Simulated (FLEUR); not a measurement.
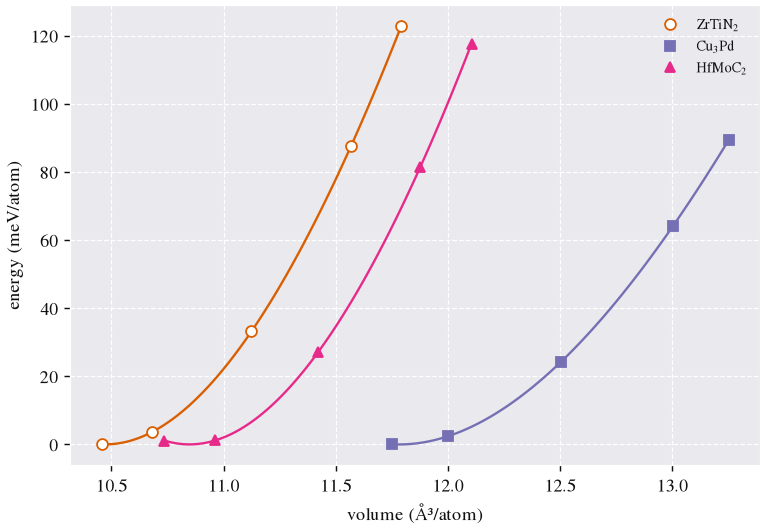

The figure shows the energy against volume, with one curve for each compound, for Cu₃Pd, HfMoC₂ and ZrTiN₂ (all in space group P4/mmm (No. 123)).

Computed with FLEUR MaX-R8.1 (later development tree): all-electron LAPW DFT, no spin polarisation; energies at scaled volumes of the given cell, shape and fractions fixed, counted from the fit's minimum, third-order Birch-Murnaghan fit. Level: LDA.

occupations Fermi–Dirac; smearing width 0.05 eV; potentials all electron.

Settings that differ: ZrTiN2: k mesh 8×8×6; Cu3Pd: k mesh 7×7×7; HfMoC2: k mesh 8×8×6.

**Order the curves by fitted equilibrium volume, smallest first.**

ZrTiN₂ 10.474, HfMoC₂ 10.848, Cu₃Pd 11.782 Å³/atom.

**Order the curves by fitted bulk modulus, smallest first.**

Cu₃Pd 197.7, ZrTiN₂ 292.6, HfMoC₂ 312.8 GPa.

Note: the fit and the printed pressures don't fully agree, or the minimum lies near the end of the range (ZrTiN2, Cu3Pd); shape and atomic fractions are frozen while scaling, which makes layered, chain and framework solids too stiff.
